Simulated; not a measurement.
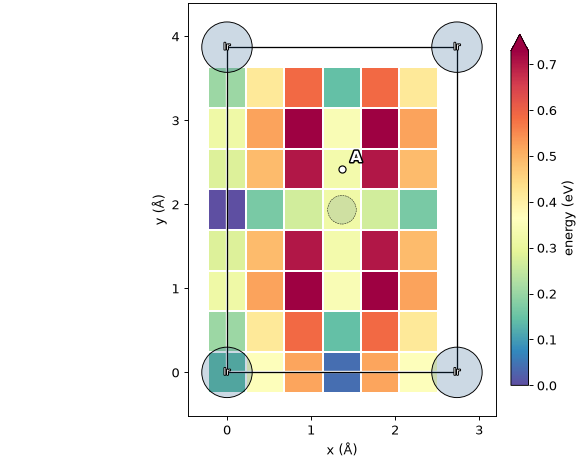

S on an Ir(110) slab cut from the Fm-3m phase, its upper half relaxed before the scan (4 atoms of substrate and one adsorbate in a 1 × 1 cell). 
- S is moved over the surface cell; relaxed at each place: the height of the adsorbate's atoms; substrate rigid; the origin of the map has the adsorbate above Ir4.
- Places are given modulo a cell vector. The map is drawn in real space over the plane of the surface.
- The scan uses a 6 × 8 grid; 20 points were computed and 28 follow by symmetry.
- Energies: eV, counted from the lowest grid point.
- With one adsorbate in each 1 × 1 cell, its nearest image is 2.7 Å away, so neighbouring adsorbates interact.
- All numbers below come from an electronic-structure code, DFT PBE, scalar-relativistic, plane waves, PAW. Settings: cutoff 420 eV, k-mesh 10×7×1, gaussian smearing 0.1 eV, no spin polarisation.

The picture shows one coloured cell a grid point, labelled circles for the atoms of the top layer and small ones for the second layer, the outline of one cell of the plane, one colour for all values above the top of the scale, the point A.

> Which way does the force act at A, and how strong is it?

A, at (3/6, 5/8) of the cell vectors, is not a stationary point. The computed force is 0.41 eV/Å in the plane, pointing down in the picture (components 0.00 and −0.41 eV/Å).

PAW datasets: the set soft_1.

Run time: the run behind this (5 atoms in its input) took 11 min (wall time) on 2 threads of Arm Neoverse V2. Launch command: `dft run input.yaml --threads 2 --pin off --max-ram 6144MiB --backend cpu --events-out ev --progress --plain --runs-dir out`. The host was shared, so the time is rough. The program was a development build.
